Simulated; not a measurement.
# LiMgVO4 (Cmcm): V_O (site 1), q = −1, part 2 of 2

Aim: the structure, spin and electronic states of V_O (site 1) in LiMgVO4 (Cmcm) with charge −1. The model is a cell of 56 host atoms with 1 O taken out.

Plane-wave PAW DFT, PBEsol; relaxation and single points of a defect supercell at fixed charge in a uniform background.

So far: The starting structure; Relaxing the atoms, PBEsol.

**2. Relaxing the atoms, PBEsol (continued)**

Level of this step: plane-wave PAW DFT, PBEsol; relaxation of all atoms of a defect supercell at fixed charge in a uniform background.

The steps of the relaxation:

```tsv
step	energy less that of the first step (eV)	largest force component (eV/Å)
1	0.0000	3.6720
2	-0.9188	1.6577
3	-1.1603	0.7263
4	-1.2247	0.6949
5	-1.2833	0.4040
6	-1.2970	0.0509
7	-1.2957	0.1070
8	-1.2992	0.0212
9	-1.2985	0.0485
10	-1.2997	0.0075
```

Relaxation steps 7, 9 were tried and not accepted.

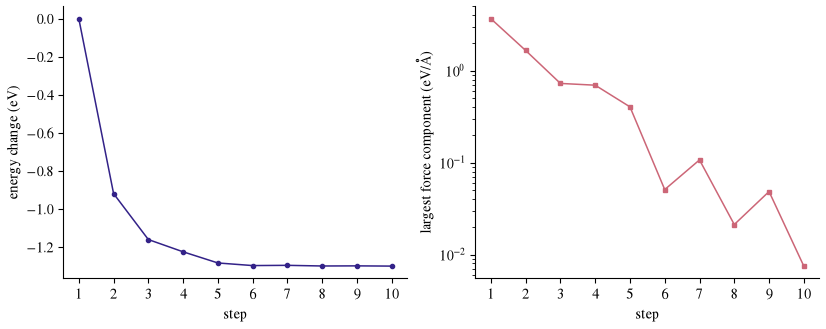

Energy and largest force along the relaxation.

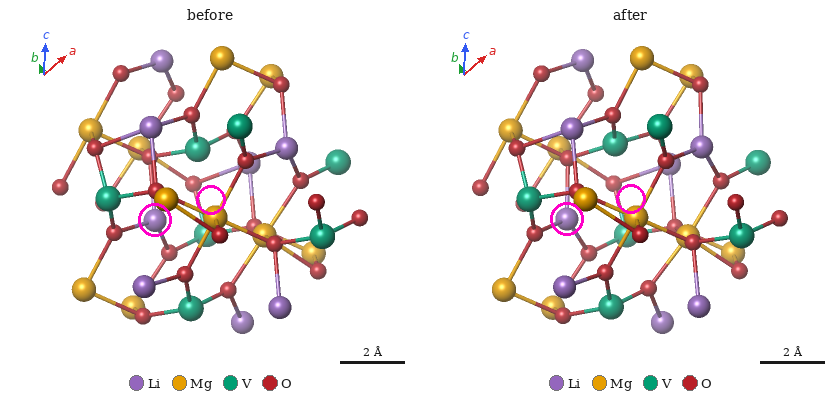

Before and after: the atoms that start within 5 Å of the centre. Li7, which moves most, is ringed if it is among them. A ring with no atom in it marks the empty centre.

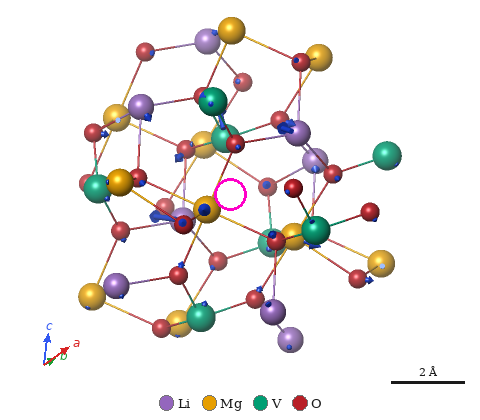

Displacements in the relaxation from the typed sites near the centre, exaggerated, the mean shift taken out; the longest in the cell stands for 0.31 Å. A ring marks the centre wherever it is empty.

The atoms that moved most (Å, from the sites as typed, ahead of the random displacement, the mean shift of all atoms taken out):

```tsv
atom	dx	dy	dz	length
Li7	0.286	-0.120	0.000	0.310
V23	0.180	0.101	-0.003	0.206
Li5	0.167	-0.050	-0.001	0.174
Mg9	-0.088	0.020	0.082	0.122
Mg15	-0.084	0.020	-0.080	0.118
O51	0.027	-0.074	0.002	0.079
O43	-0.065	0.021	-0.037	0.078
O38	-0.064	0.020	0.033	0.074
```

The largest force component ends at 0.0075 eV/Å, within the tolerance of 0.02 eV/Å. The energy fell by 1.30 eV, counted from the randomly displaced start.

The atoms nearest to the centre after the run:

```tsv
atom	distance (Å)
V23	1.945
Mg15	2.240
Mg9	2.245
Li7	2.361
O51	2.775
O48	2.809
O38	2.819
O43	2.821
```

**3. Single point on the relaxed structure**

Defect states can disperse in a cell of this size, so the energy is taken again at a 2×2×2 shifted mesh, on the relaxed structure. This run also reports how far each state near the gap is spread, and the spin density at the nuclei.

The sampling is now a 2×2×2 shifted mesh.

Contents of qm1_M1.point/input.yaml:

```yaml
crystal:
  checkpoint: "../qm1_M1.relax.run"
  host: checkpoint
total_charge: -1
basis:
  ecutwfc: 420
  xc_grid: 2
hamiltonian:
  xc: pbesol
kpoints:
  mp_grid: { grid: [2, 2, 2], shift: [0.5, 0.5, 0.5] }
magnetization:
  spin_polarized: true
  initial_magnetization: 1
  spin_locking: { lock_magnetization: hard }
scf:
  occupations: { method: fermi_dirac, width: 0.01 }
  max_iter: 100
output:
  forces: true
  eigenvalues: true
  charged_corrections:
    epsilon: [3.63, 3.69, 3.6]
    static_epsilon: [12.15, 8.58, 7.38]
    defect_position: [0.757544, 0.492456, 0.262356]
  eigenstates: { localisation: true }
  populations: true
  efg: {}
checkpoint:
  read: "../qm1_M1.relax.run"
  write: "../qm1_M1.point.run"
  compress: false
  write_wavefunctions: false
  write_every: 100000
```

The run is started by

```console
$ dft run input.yaml --threads 4 --pin off --max-ram 7536MiB --backend cpu --events-out ev --progress --plain --runs-dir out
```

Numbers of over 12 decimals in the logs are rounded to 6 here.

The program printed:

```text
[...]
crystal.checkpoint: the structure is that of <dir>, a `relax` run, at its step 10: its result, under pbesol at a charge of -1 e; 55 atoms read, 0 with a starting moment; crystal.structure_sha256 for this input is
[...]
Crystal: 55 atoms, lattice volume = 599.453 Å³
Basis set: ecut = 420 eV, 11639 PW (Γ), exchange–correlation on 144×120×144 points (8 copies of the dense FFT grid, shifted against one another)
Bands: 253, of which v1, the nominal top of the filled ones, is band 198 counted from 1 (197 counted from 0)
Symmetry: 1 space group operations
[...]
k-points: 4 of 8 (time reversal used)
[...]
Stability of the state it starts from, as read at its close in the collinear treatment: not read negative (Ritz values of 1 − χ₀K, real part plus size of imaginary part, from 0.98 to 1.0, by its mixing steps under no symmetry); [...]
Starting moments: Σ|m| = 1 μB on 55 of 55 sites; this step starts from the density that it was given
[...]
iter 1 solved again at ethr=6.96e-6 eV; its pass at ethr=3.10e-3 eV (dr2=2.75e-2 eV) is discarded
SCF iter   1: F=—  HF=-57438.713462 eV  |F-HF|=—  |Δ(HF+E_count)|=         —  Δρ=1.63e-3 (↑1.63e-3 ↓2.81e-4)  dr2=2.70e-2  dr2_m=3.47e-3  M=1.000 μB ∫|m|=1.198 μB  β_m=0.30  ethr=6.96e-6  ⟨swp⟩=5.0  Hψ=11879  notcnv=0
[...]
spin=Collinear: Kerker preconditioning applied to the charge; magnetization (m = ρ↑ − ρ↓) channel mixes plain (no charge-response kernel on spin).
SCF iter   2: F=—  HF=-57438.714524 eV  |F-HF|=—  |Δ(HF+E_count)|=   1.06e-3  Δρ=2.09e-3 (↑2.09e-3 ↓4.56e-4)  dr2=5.01e-2  dr2_m=4.38e-3  M=1.000 μB ∫|m|=1.196 μB  β_m=0.18  ethr=6.83e-6  ⟨swp⟩=2.0  Hψ=3588  notcnv=0
[...]
SCF iter  23: F=-57438.713380 eV  HF=-57438.713380 eV  |F-HF|=2.27e-9  |Δ(HF+E_count)|=  1.46e-10  Δρ=4.82e-7 (↑4.82e-7 ↓2.11e-7)  dr2=3.11e-9  dr2_m=3.95e-10  M=1.000 μB ∫|m|=1.188 μB  ethr=1.11e-12  ⟨swp⟩=2.0  Hψ=3539  notcnv=0
SCF 1 converged in 23 iterations: F = -57438.713380 eV  dr2 = 3.11e-9
[...]
SCF converged after 23 iterations
[...]
Magnetization: 1.0000 μB (198.0000 up, 197.0000 down)
Absolute magnetization: 1.1953 μB (∫|ρ↑−ρ↓|, with the PAW one-centre terms)
[...]
Per-site moments (μB) at R_I (Å): [(0.000498527, 0.795880), (0.000389268, 0.782697), (0.000375175, 0.783565), [... 52 left out ...]
Free energy (F): -57438.713380 eV
[...]
Internal energy: -57438.708059 eV  (E = F + TS)
E sigma→0 (E₀):  -57438.710720 eV
Entropy (-TS):   -0.005321 eV (-0.097 meV/atom)
Fermi energy:    8.712887 (↑ 8.712887, ↓ 8.268986) eV
[...]
--- Forces (eV/Å), atoms counted from 1 ---
  atom   1  Li     0.00236757     0.00703301     0.00208312
  atom   2  Li     0.00389935    -0.00390473     0.00025090
  [... 4 atoms left out ...]
  atom   7  Li     0.00371610    -0.00395743    -0.00284402
  [... 1 atom left out ...]
  atom   9  Mg     0.00263125    -0.00445193    -0.00748464
  [... 5 atoms left out ...]
  atom  15  Mg    -0.00150568    -0.00255833     0.01011252
  [... 7 atoms left out ...]
  atom  23  V     -0.00348128     0.01516500     0.02683511
  [... 14 atoms left out ...]
  atom  38  O     -0.00149896    -0.00581408     0.01668460
  atom  39  O      0.00670938     0.00044981     0.00999885
  [... 2 atoms left out ...]
  atom  42  O      0.00179663     0.00664680    -0.02746967
  atom  43  O      0.01947248    -0.01100398    -0.01953417
  [... 4 atoms left out ...]
  atom  48  O     -0.00128151    -0.02175066    -0.01291388
  [... 2 atoms left out ...]
  atom  51  O     -0.00975868    -0.00765855    -0.01429334
  [... 4 atoms left out ...]
  max |Σ_I F_I| component: 6.41e-6 eV/Å
--- PAW observables at the nuclei: V_zz in 10²¹ V/m², potentials from the cell's mean, atoms counted from 1 ---
  [... 12 lines on atoms farther from the defect left out ...]
  atom   7  Li V_zz =    +0.281687   η = 0.5308   by run symmetry: allowed
            electrostatic potential = -168.988157 V   contact ρ = 93.087723 e/Å³   contact ρ_s (e/Å³): all electrons +0.004254, valence +0.004231
  [... 2 lines on atoms farther from the defect left out ...]
  atom   9  Mg V_zz =    +1.473462   η = 0.3159   by run symmetry: allowed
[...]
atom  15  Mg V_zz =    +1.464057   η = 0.3075   by run symmetry: allowed
[...]
atom  23  V  V_zz =    +8.666651   η = 0.3366   by run symmetry: allowed
[...]
atom  38  O  V_zz =    +2.514947   η = 0.4739   by run symmetry: allowed
[...]
atom  39  O  V_zz =    +1.219752   η = 0.5813   by run symmetry: allowed
[...]
atom  42  O  V_zz =    +1.209797   η = 0.5753   by run symmetry: allowed
[...]
atom  43  O  V_zz =    +2.517392   η = 0.4688   by run symmetry: allowed
[...]
atom  48  O  V_zz =    +2.672526   η = 0.0185   by run symmetry: allowed
[...]
atom  51  O  V_zz =    +2.345559   η = 0.5506   by run symmetry: allowed
[...]
F Makov-Payne    = n/a  (the rows are of the electrons' constant alone; dft place-levels tells what screens the charge)
[...]
--- Band table (eV; the first three rows and the last of 8) ---
[...]
[... further k-points left out ...]
--- Löwdin populations: 55 sites ---
  site symbol       q [e]    m [muB]
     0     Li      2.2970     0.0023
     1     Li      2.3017     0.0021
  [... 4 atoms left out ...]
     6     Li      2.3551     0.0007
  [... 1 atom left out ...]
     8     Mg      8.4501     0.0029
  [... 5 atoms left out ...]
    14     Mg      8.4507     0.0030
  [... 7 atoms left out ...]
    22      V     12.1680     0.0092
  [... 14 atoms left out ...]
    37      O      6.8027    -0.0007
    38      O      6.7947    -0.0033
  [... 2 atoms left out ...]
    41      O      6.7935    -0.0032
    42      O      6.8036    -0.0008
  [... 4 atoms left out ...]
    47      O      6.9627     0.0051
  [... 2 atoms left out ...]
    50      O      6.9590     0.0006
  [... 4 atoms left out ...]
  spilling = 0.005892 (of n_electrons = 395.000000)
```

Run time: 3 min. Hardware: 4 threads of Arm Neoverse V1, shared host; peak memory 3.3 GiB.

Reading the cycles: dr2 is the Hartree energy of the density residual (eV), the measure of convergence; HF is the Harris–Foulkes estimate of the energy, which meets the free energy F at convergence.

Under PBEsol at a 2×2×2 shifted mesh the largest force component on this structure is 0.06 eV/Å.

From eigenstates.tsv, first k-point; energies on the run's zero. The participation number counts the atoms that a state is spread over, of 55; bands count from 0.

```tsv
spin	band	energy (eV)	occupation	participation	largest share on	share
down	191	4.649	1.00	22.7	O43	0.09
down	192	4.810	1.00	25.8	O39	0.06
down	193	4.845	1.00	25.5	O25	0.08
down	194	4.970	1.00	32.3	O55	0.05
down	195	5.096	1.00	23.2	O26	0.07
down	196	7.675	1.00	2.9	V23	0.58
down	197	8.848	0.00	13.2	V17	0.14
down	198	8.894	0.00	12.2	V22	0.14
down	199	8.913	0.00	12.5	V24	0.18
down	200	8.937	0.00	7.9	V21	0.28
down	201	8.982	0.00	13.4	V19	0.16
up	192	4.804	1.00	25.5	O50	0.07
up	193	4.845	1.00	24.7	O25	0.08
up	194	4.971	1.00	32.5	O55	0.05
up	195	5.099	1.00	23.3	O26	0.07
up	196	7.668	1.00	3.0	V23	0.57
up	197	8.631	1.00	14.0	V18	0.11
up	198	8.753	0.02	12.3	V19	0.16
up	199	8.785	0.00	7.4	V22	0.32
up	200	8.807	0.00	11.7	V22	0.17
up	201	8.816	0.00	11.6	V21	0.19
up	202	8.848	0.00	10.6	V21	0.18
```

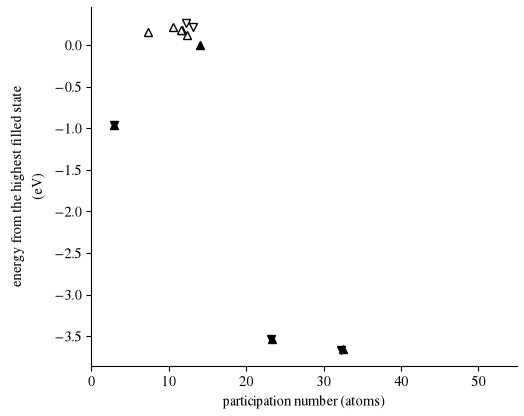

States next to the filling edge at the first k-point: energy against spread. Filled marks are occupied, open marks empty; triangles up and down are the spins.

Valence electrons by atom (Löwdin), nearest atoms first, with the excess over far atoms of the same element, which can also hold differences between inequivalent host sites (the log counts sites from 0):

```tsv
atom	distance from the centre (Å)	electrons	excess
V23	1.94	12.168	0.448
Mg15	2.24	8.451	0.041
Mg9	2.25	8.450	0.040
Li7	2.36	2.355	0.057
O51	2.78	6.959	0.110
O48	2.81	6.963	0.113
O38	2.82	6.803	-0.047
O43	2.82	6.804	-0.046
```

The largest moments in the atoms' spheres: V22 0.13, V18 0.12, V19 0.11, V24 0.09, V17 0.09, V20 0.08 μB.

Contact couplings A = (2/3) μ0 ge μB gN μN ρs / (2S h), for each element's most abundant magnetic isotope:

```tsv
atom	isotope	distance from the centre (Å)	contact spin density (e/Å³)	A (MHz)
V22	51V	4.36	-0.127	-22.2
V18	51V	3.66	-0.115	-20.0
V19	51V	3.66	-0.110	-19.1
V24	51V	3.48	-0.0832	-14.5
V17	51V	4.48	-0.0830	-14.5
V21	51V	5.29	-0.0769	-13.4
V20	51V	4.48	-0.0762	-13.3
V23	51V	1.94	-0.0758	-13.2
Li6	7Li	4.49	0.0185	4.8
Li8	7Li	5.00	0.0141	3.6
```

From the caveats of place-levels on the PBEsol run of this state at a 2×2×2 shifted mesh, each cut to its opening words:

- charge −1 (1 μB): it parts from the run at its places by a charge that spreads by about 2.7 Å along one vector (1.3 Å or more is wide), by its potential at epsilon [3.63, 3.69, [...]
- charge −1 (1 μB): a band-filling correction moves a carrier to the host's band edge, which changes its energy by -0.199 eV
- charge −1 (1 μB): its alignment with the host at atomic sites is doubtful: the mean over the far sites moves by -0.0556 eV from their farther parts to their nearer, more than [...]
- charge −1 (1 μB): its displacements don't fall off away from the defect: farther atoms stand 0.023 Å off the host's places

**4. Results**

* charge: −1
* total moment: 1.00 μB, locked in the input
* energy gained in the first finished relaxation of this state as set up: 1.30 eV, from the randomly displaced start
* largest displacement from the ideal sites: 0.31 Å
* atoms nearest to the centre: V 1.94, Mg 2.24, Mg 2.25, Li 2.36, O 2.78, O 2.81, O 2.82, O 2.82 Å
* states at the filling edge: filled in part
* largest moment in an atom's sphere: 0.13 μB on V22; 1 other comes within a tenth of that

In words: At charge −1 the cell relaxes by 1.30 eV from its start (a figure that depends in part on that start) in its first finished relaxation; after the last one (PBEsol) atoms stand up to 0.31 Å from the ideal sites. place-levels (PBEsol) holds charge −1 at 1 μB, and puts (0/−1) at 3.41 eV (with band filling) above the valence top, with a gap of 3.41 eV. The energy fell by 1.300 eV from the randomly displaced start; against the sites as typed, Li7 ends farthest off, by 0.31 Å, once the mean shift is taken out. Against a neutral run at the same places, place-levels reads the difference in charge as wide (2.73 Å where it is widest against the cell, wide from 1.30 Å); the carrier so read can be that of either run. Under PBEsol at a 2×2×2 shifted mesh, some levels at the filling edge are filled in part, under a smearing of 0.01 eV. Under PBEsol at a 2×2×2 shifted mesh, the place-levels run that reads this state adds a band-filling term of -0.20 eV, which it does where it finds carriers beyond a band edge of the host. Under PBEsol the spin or a carrier reads as spread out; as far as it is, those hyperfine couplings shrink as the cell grows and aren't those of a centre alone. Limits: the images are only 8.4 Å apart; PBEsol makes the gap too small and tends to spread out bound carriers.

[Logs are printed without paths, hosts, clocks, repeated set-up lines and the standing remarks that a program may print on its own settings, such as how far it seeks lower states.]

[Hosts, paths, dates, database ids (printed as entryN), source tags and the programs' standing remarks are cut or masked in the printed files.]

[A defect's name tells the site on which it was built; relaxed atoms can leave that site.]

[For some hosts the program warned that the k-mesh of the response run may be too coarse for force constants and the static dielectric constant; such warnings are not shown here.]
